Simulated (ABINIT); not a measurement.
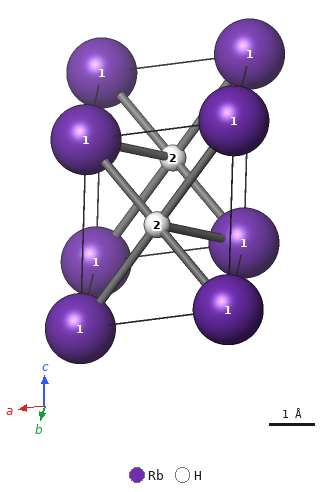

Figure 1. The structure (ball-and-stick view of the reduced cell, seen at an oblique angle; atoms are numbered from 1 in the order of the input). Near neighbours in the crystal (not all of them lie inside the picture): Rb has 6 H at 2.93 to 3.10 Å; H has 6 Rb at 2.93 to 3.10 Å.

**RbH: dielectric calculation (part 1 of 3)**

RbH (2 atoms in the cell), computed with Kohn-Sham DFT of a periodic cell, PBEsol, unnamed-code PAW PBE default generated set, frozen core, no spin polarisation (ABINIT 10.8.3).

The structure derives from an entry of the Crystallography Open Database.

**The input**
```
ndtset 3

pp_dirpath "./"
pseudos "Rb.GGA_PBE-dft.xml, H.GGA_PBE-dft.xml"

acell 3*1.0 Angstrom
rprim
    -0.0413050000     3.0795060000     2.9070790000
     3.0066040000    -0.0299340000     2.8957080000
     3.0239950000     3.0855260000    -0.0473240000
ntypat 2
znucl 37 1
natom 2
typat 1 2
chkprim 0
chksymtnons 0
tolsym 1.0e-6
xred
            0.0            0.0            0.0
            1/2            1/2            1/2

ecut 15.4
pawecutdg 30.8
pawxcdev 0

ngkpt 6 6 6
nshiftk 1
shiftk 0.0 0.0 0.0

ixc -116133

nband 5
occopt 1

nstep 80
diemac 6.0

prteig 0
prtebands 0
prtwf 0
prtden 0
prtpot 0

kptopt1 1
tolvrs1 1.0e-11
prtwf1 1
tolwfr1 1.0e-15

iscf2 -3
rfelfd2 2
rfdir2 1 1 1
getwfk2 1
kptopt2 2
nqpt2 1
qpt2 0.0 0.0 0.0
tolwfr2 1.0e-18
prtwf2 1

rfelfd3 3
rfdir3 1 1 1
getwfk3 1
getddk3 2
kptopt3 2
nqpt3 1
qpt3 0.0 0.0 0.0
tolvrs3 1.0e-8
```

**File mrgddb.in**
```
merged_DDB
RbH
2
runo_DS1_DDB
runo_DS3_DDB
```

**File anaddb.abi**
```
ddb_filepath "merged_DDB"
output_file "anaddb.abo"
outdata_prefix "ana"
asr 2
chneut 1
dipdip 1
dieflag 2
enunit 0
```

Hardware: 1 thread of Arm Neoverse V1, 24 GiB of memory available, shared host.

Launch command:
```bash
abinit run.abi > log 2>&1
mrgddb < mrgddb.in > mrgddb.log 2>&1
anaddb anaddb.abi > anaddb.log 2>&1
```

**Log**
```
.Version 10.8.3 of ABINIT
 DATASET    1 : space group P-1 (#  2); Bravais aP (primitive triclinic)
================================================================================
 Values of the parameters that define the memory need for DATASET  1.
     intxc =       0    ionmov =       0      iscf =      17    lmnmax =      19
     lnmax =       7     mgfft =      30  mpssoang =       3    mqgrid =    3001
     natom =       2  nloc_mem =       2    nspden =       1   nspinor =       1
    nsppol =       1      nsym =       2    n1xccc =       1    ntypat =       2
    occopt =       1   xclevel =       2
       mpw =        1083          nfft =       27000          nkpt =         112
 PAW method is used; the additional fine FFT grid is defined by:
   mgfftf=        45    nfftf =     72000
================================================================================
================================================================================

 DATASET    2 : space group P-1 (#  2); Bravais aP (primitive triclinic)
================================================================================
 Values of the parameters that define the memory need for DATASET  2 (RF).
     intxc =       0      iscf =      -3    lmnmax =      19     lnmax =       7
     mgfft =      30  mpssoang =       3    mqgrid =    3001     natom =       2
  nloc_mem =       2    nspden =       1   nspinor =       1    nsppol =       1
      nsym =       2    n1xccc =       1    ntypat =       2    occopt =       1
   xclevel =       2
      nfft =       27000          nkpt =         112
================================================================================
================================================================================

 DATASET    3 : space group P-1 (#  2); Bravais aP (primitive triclinic)
================================================================================
 Values of the parameters that define the memory need for DATASET  3 (RF).
     intxc =       0      iscf =       7    lmnmax =      19     lnmax =       7
     mgfft =      30  mpssoang =       3    mqgrid =    3001     natom =       2
  nloc_mem =       2    nspden =       1   nspinor =       1    nsppol =       1
      nsym =       2    n1xccc =       1    ntypat =       2    occopt =       1
   xclevel =       2
      nfft =       27000          nkpt =         112
================================================================================
================================================================================

--------------------------------------------------------------------------------
------------- Echo of variables that govern the present computation ------------
--------------------------------------------------------------------------------
 -outvars: echo values of preprocessed input variables --------
            acell      1.8897261259E+00  1.8897261259E+00  1.8897261259E+00 Bohr
              amu      8.54678000E+01  1.00794000E+00
          chkprim           0
      chksymtnons           0
           diemac      6.00000000E+00
             ecut      1.54000000E+01 Hartree
           getddk1          0
           getddk2          0
           getddk3          2
           getwfk1          0
           getwfk2          1
           getwfk3          1
             iscf1         17
             iscf2         -3
             iscf3          7
                       outvar_i_n : Printing only first  50 k-points.
              ixc     -116133
           jdtset        1    2    3
                       outvar_i_n : Printing only first  50 k-points.
           kptopt1          1
           kptopt2          2
           kptopt3          2
         kptrlatt        6    0    0      0    6    0      0    0    6
          kptrlen      4.73309357E+01
            natom           2
            nband           5
           ndtset           3
            ngfft          30      30      30
          ngfftdg          40      40      45
             nkpt         112
             nqpt1          0
             nqpt2          1
             nqpt3          1
            nstep          80
             nsym           2
           ntypat           2
        optdriver1          0
        optdriver2          1
        optdriver3          1
        pawecutdg      3.08000000E+01 Hartree
         pawxcdev           0
           prtden           0
        prtebands           0
           prteig           0
            prtwf1          1
            prtwf2          1
            prtwf3          0
           rfelfd1          0
           rfelfd2          2
           rfelfd3          3
            rprim     -4.1305000000E-02  3.0795060000E+00  2.9070790000E+00
                       3.0066040000E+00 -2.9934000000E-02  2.8957080000E+00
                       3.0239950000E+00  3.0855260000E+00 -4.7324000000E-02
          spgroup           2
           tolsym      1.00000000E-06
           tolvrs1     1.00000000E-11
           tolvrs2     0.00000000E+00
           tolvrs3     1.00000000E-08
           tolwfr1     1.00000000E-15
           tolwfr2     1.00000000E-18
           tolwfr3     0.00000000E+00
            typat      1  2
           useylm           1
                       outvars : Printing only first  50 k-points.
           xangst      0.0000000000E+00  0.0000000000E+00  0.0000000000E+00
                       2.9946470000E+00  3.0675490000E+00  2.8777315000E+00
            xcart      0.0000000000E+00  0.0000000000E+00  0.0000000000E+00
                       5.6590626738E+00  5.7968274878E+00  5.4381243989E+00
             xred      0.0000000000E+00  0.0000000000E+00  0.0000000000E+00
                       5.0000000000E-01  5.0000000000E-01  5.0000000000E-01
            znucl       37.00000    1.00000

================================================================================

 chkinp: Checking input parameters for consistency, jdtset=   1.

 chkinp: Checking input parameters for consistency, jdtset=   2.

 chkinp: Checking input parameters for consistency, jdtset=   3.

================================================================================
== DATASET  1 ==================================================================

--- !DatasetInfo
iteration_state: {dtset: 1, }
dimensions: {natom: 2, nkpt: 112, mband: 5, nsppol: 1, nspinor: 1, nspden: 1, mpw: 1083, }
cutoff_energies: {ecut:  15.4, pawecutdg:  30.8, }
electrons: {nelect:   1.00000000E+01, charge:   0.00000000E+00, occopt:   1.00000000E+00, tsmear:   1.00000000E-02, }
meta: {optdriver: 0, ionmov: 0, optcell: 0, iscf: 17, paral_kgb: 0, }
...

 Real(R)+Recip(G) space primitive vectors, cartesian coordinates (Bohr,Bohr^-1):
 R(1)= -0.0780551  5.8194229  5.4935831  G(1)= -0.0859434  0.0856118  0.0901198
 R(2)=  5.6816581 -0.0565671  5.4720951  G(2)=  0.0876966 -0.0845549  0.0908162
 R(3)=  5.7145224  5.8307991 -0.0894294  G(3)=  0.0866265  0.0852380 -0.0890629
 Unit cell volume ucvol=  3.7119329E+02 bohr^3
 Angles (23,13,12)=  6.05682025E+01  5.96726624E+01  6.23596518E+01 degrees

 Coarse grid specifications (used for wave-functions):

 getcut: wavevector=  0.0000  0.0000  0.0000  ngfft=  30  30  30
         ecut(hartree)=     15.400   => boxcut(ratio)=   2.08113

 Fine grid specifications (used for densities):

 getcut: wavevector=  0.0000  0.0000  0.0000  ngfft=  40  40  45
         ecut(hartree)=     30.800   => boxcut(ratio)=   2.00088

--- Pseudopotential description ------------------------------------------------
- pspini: atom type   1  psp file is ./Rb.GGA_PBE-dft.xml
 Pseudopotential format is: paw10
 basis_size (lnmax)=  7 (lmn_size= 19), orbitals=   0   0   0   1   1   2   2
 Spheres core radius: rc_sph= 2.63805767
 Shapefunction is NUMERIC type: directly read from atomic data file
 Radius for shape functions =  2.63805767
 Compensation charge density is not taken into account in XC energy/potential

- pspini: atom type   2  psp file is ./H.GGA_PBE-dft.xml
 Pseudopotential format is: paw10
 basis_size (lnmax)=  3 (lmn_size=  5), orbitals=   0   0   1
 Spheres core radius: rc_sph= 1.25477815
 Shapefunction is NUMERIC type: directly read from atomic data file
 Radius for shape functions =  1.25477815
 Compensation charge density is not taken into account in XC energy/potential

   1.19345324E+02                                ecore*ucvol(ha*bohr**3)
--------------------------------------------------------------------------------

================================================================================

--- !BeginCycle
iteration_state: {dtset: 1, }
solver: {iscf: 17, nstep: 80, nline: 4, wfoptalg: 10, }
tolerances: {tolwfr: 1.00E-15, tolvrs: 1.00E-11, }
...

     iter   Etot(hartree)      deltaE(h)  residm     nres2
 ETOT  1  -24.952984353263    -2.495E+01 7.666E-02 3.405E+00
 ETOT  2  -24.949322674246     3.662E-03 3.602E-06 2.108E-01
 ETOT  3  -24.949365620281    -4.295E-05 3.657E-06 6.815E-02
 ETOT  4  -24.949789081812    -4.235E-04 1.032E-06 2.326E-03
 ETOT  5  -24.949843212871    -5.413E-05 6.160E-08 6.901E-05
 ETOT  6  -24.949846439276    -3.226E-06 2.002E-09 1.879E-06
 ETOT  7  -24.949846605608    -1.663E-07 1.921E-10 1.495E-07
 ETOT  8  -24.949846608736    -3.128E-09 8.596E-12 3.464E-09
 ETOT  9  -24.949846608794    -5.740E-11 5.197E-14 2.632E-10
 ETOT 10  -24.949846608794    -4.441E-13 3.318E-14 2.097E-11
 ETOT 11  -24.949846608794    -2.132E-14 2.242E-15 1.046E-12
 ETOT 12  -24.949846608794    -1.741E-13 9.945E-16 9.193E-14

 At SCF step   12  max residual=  9.94E-16 < tolwfr=  1.00E-15 AND nres2   =  9.19E-14 < tolvrs=  1.00E-11 =>converged.

 Cartesian components of stress tensor (hartree/bohr^3)
  sigma(1 1)=  2.50315754E-05  sigma(3 2)= -3.00584855E-06
  sigma(2 2)=  3.55888005E-05  sigma(3 1)= -5.33306374E-06
  sigma(3 3)= -1.04752901E-06  sigma(2 1)= -1.72901492E-06

--- !ResultsGS
iteration_state: {dtset: 1, }
comment   : Summary of ground state results
lattice_vectors:
- [ -0.0780551,   5.8194229,   5.4935831, ]
- [  5.6816581,  -0.0565671,   5.4720951, ]
- [  5.7145224,   5.8307991,  -0.0894294, ]
lattice_lengths: [   8.00320,    7.88849,    8.16468, ]
lattice_angles: [ 60.568,  59.673,  62.360, ] # degrees, (23, 13, 12)
lattice_volume:   3.7119329E+02
convergence: {deltae: -1.741E-13, res2:  9.193E-14, residm:  9.945E-16, diffor: null, }
etotal    :  -2.49498466E+01
entropy   :   0.00000000E+00
fermie    :   4.64523994E-02
cartesian_stress_tensor: # hartree/bohr^3
- [  2.50315754E-05,  -1.72901492E-06,  -5.33306374E-06, ]
- [ -1.72901492E-06,   3.55888005E-05,  -3.00584855E-06, ]
- [ -5.33306374E-06,  -3.00584855E-06,  -1.04752901E-06, ]
pressure_GPa:  -5.8423E-01
xred      :
- [  0.0000E+00,   0.0000E+00,   0.0000E+00, Rb]
- [  5.0000E-01,   5.0000E-01,   5.0000E-01,  H]
cartesian_forces: # hartree/bohr
- [ -0.00000000E+00,  -0.00000000E+00,  -0.00000000E+00, ]
- [ -0.00000000E+00,  -0.00000000E+00,  -0.00000000E+00, ]
force_length_stats: {min:   0.00000000E+00, max:   0.00000000E+00, mean:   0.00000000E+00, }
...

 Integrated electronic density in atomic spheres:
 ------------------------------------------------
 Atom  Sphere_radius  Integrated_density
    1        2.63806          7.44702594
    2        1.25478          0.58188885

================================================================================

 ----iterations are completed or convergence reached----

 Mean square residual over all n,k,spin=   53.411E-17; max=  99.448E-17
 reduced coordinates (array xred) for    2 atoms
       0.000000000000      0.000000000000      0.000000000000
       0.500000000000      0.500000000000      0.500000000000
 rms dE/dt=  0.0000E+00; max dE/dt=  0.0000E+00; dE/dt below (all hartree)
    1       0.000000000000      0.000000000000      0.000000000000
    2       0.000000000000      0.000000000000      0.000000000000

 cartesian coordinates (angstrom) at end:
    1      0.00000000000000     0.00000000000000     0.00000000000000
    2      2.99464700000000     3.06754900000000     2.87773150000000

 cartesian forces (hartree/bohr) at end:
    1     -0.00000000000000    -0.00000000000000    -0.00000000000000
    2     -0.00000000000000    -0.00000000000000    -0.00000000000000
 frms,max,avg= 0.0000000E+00 0.0000000E+00   0.000E+00  0.000E+00  0.000E+00 h/b

 cartesian forces (eV/Angstrom) at end:
    1     -0.00000000000000    -0.00000000000000    -0.00000000000000
    2     -0.00000000000000    -0.00000000000000    -0.00000000000000
 frms,max,avg= 0.0000000E+00 0.0000000E+00   0.000E+00  0.000E+00  0.000E+00 e/A
 length scales=  1.889726125908  1.889726125908  1.889726125908 bohr
              =  1.000000000000  1.000000000000  1.000000000000 angstroms
 Fermi (or HOMO) energy (hartree) =   0.04645   Average Vxc (hartree)=  -0.26585
 Eigenvalues (hartree) for nkpt= 112  k points:
 kpt#   1, nband=  5, wtk=  0.00463, kpt=  0.0000  0.0000  0.0000 (reduced coord)
  -0.91443   -0.32368   -0.32304   -0.32207   -0.02538
 prteigrs : prtvol=0 or 1, do not print more k-points.

--- !EnergyTerms
iteration_state     : {dtset: 1, }
comment             : Components of total free energy in Hartree
kinetic             :  7.53427857273633E+00
hartree             :  5.37672707722823E+00
xc                  : -5.06150475035982E+00
Ewald energy        : -1.73322034802788E+01
psp_core            :  3.21517996910732E-01
local_psp           : -2.16368629028282E+01
PAW spherical_terms :  5.84820079529407E+00
total_energy        : -2.49498466912974E+01
total_energy_eV     : -6.78919915094905E+02
...

--- !EnergyTermsDC
iteration_state     : {dtset: 1, }
comment             : '"Double-counting" decomposition of free energy'
band_energy         : -3.75918266431274E+00
Ewald energy        : -1.73322034802788E+01
psp_core            :  3.21517996910732E-01
xc_dc               : -5.02545681714541E+00
PAW spherical_terms :  8.45478356031833E-01
total_energy_dc     : -2.49498466087944E+01
total_energy_dc_eV  : -6.78919912849883E+02
...

--- !EnergyTermsWithPAWCore
iteration_state     : {dtset: 1, }
comment             : 'Components of total free energy, including PAW core contributions'
Total energy        : -2.93335696807918E+03
Total energy DC     : -2.93335696799668E+03
Total energy (eV)   : -7.98207094557424E+04
Total energy DC (eV): -7.98207094534973E+04
...

 Cartesian components of stress tensor (hartree/bohr^3)
  sigma(1 1)=  2.50315754E-05  sigma(3 2)= -3.00584855E-06
  sigma(2 2)=  3.55888005E-05  sigma(3 1)= -5.33306374E-06
  sigma(3 3)= -1.04752901E-06  sigma(2 1)= -1.72901492E-06

-Cartesian components of stress tensor (GPa)         [Pressure= -5.8423E-01 GPa]
- sigma(1 1)=  7.36454376E-01  sigma(3 2)= -8.84351176E-02
- sigma(2 2)=  1.04705866E+00  sigma(3 1)= -1.56904152E-01
- sigma(3 3)= -3.08193675E-02  sigma(2 1)= -5.08693752E-02

================================================================================
== DATASET  2 ==================================================================

--- !DatasetInfo
iteration_state: {dtset: 2, }
dimensions: {natom: 2, nkpt: 112, mband: 5, nsppol: 1, nspinor: 1, nspden: 1, mpw: 1083, }
cutoff_energies: {ecut:  15.4, pawecutdg:  30.8, }
electrons: {nelect:   1.00000000E+01, charge:   0.00000000E+00, occopt:   1.00000000E+00, tsmear:   1.00000000E-02, }
meta: {optdriver: 1, rfelfd: 2, }
...

 mkfilename : getwfk/=0, take file _WFK from output of DATASET   1.

 Real(R)+Recip(G) space primitive vectors, cartesian coordinates (Bohr,Bohr^-1):
 R(1)= -0.0780551  5.8194229  5.4935831  G(1)= -0.0859434  0.0856118  0.0901198
 R(2)=  5.6816581 -0.0565671  5.4720951  G(2)=  0.0876966 -0.0845549  0.0908162
 R(3)=  5.7145224  5.8307991 -0.0894294  G(3)=  0.0866265  0.0852380 -0.0890629
 Unit cell volume ucvol=  3.7119329E+02 bohr^3
 Angles (23,13,12)=  6.05682025E+01  5.96726624E+01  6.23596518E+01 degrees
 setup1 : take into account q-point for computing boxcut.

 Coarse grid specifications (used for wave-functions):

 getcut: wavevector=  0.0000  0.0000  0.0000  ngfft=  30  30  30
         ecut(hartree)=     15.400   => boxcut(ratio)=   2.08113

 Fine grid specifications (used for densities):

 getcut: wavevector=  0.0000  0.0000  0.0000  ngfft=  40  40  45
         ecut(hartree)=     30.800   => boxcut(ratio)=   2.00088
--------------------------------------------------------------------------------

 ==>  initialize data related to q vector <==

 The list of irreducible perturbations for this q vector is:
    1)    idir= 1    ipert=   3
    2)    idir= 2    ipert=   3
    3)    idir= 3    ipert=   3

================================================================================
```

Time and hardware: the ABINIT run behind this (2 atoms in its input) took 4.7 min on one thread of Arm Neoverse V1. The machine was shared with other jobs.
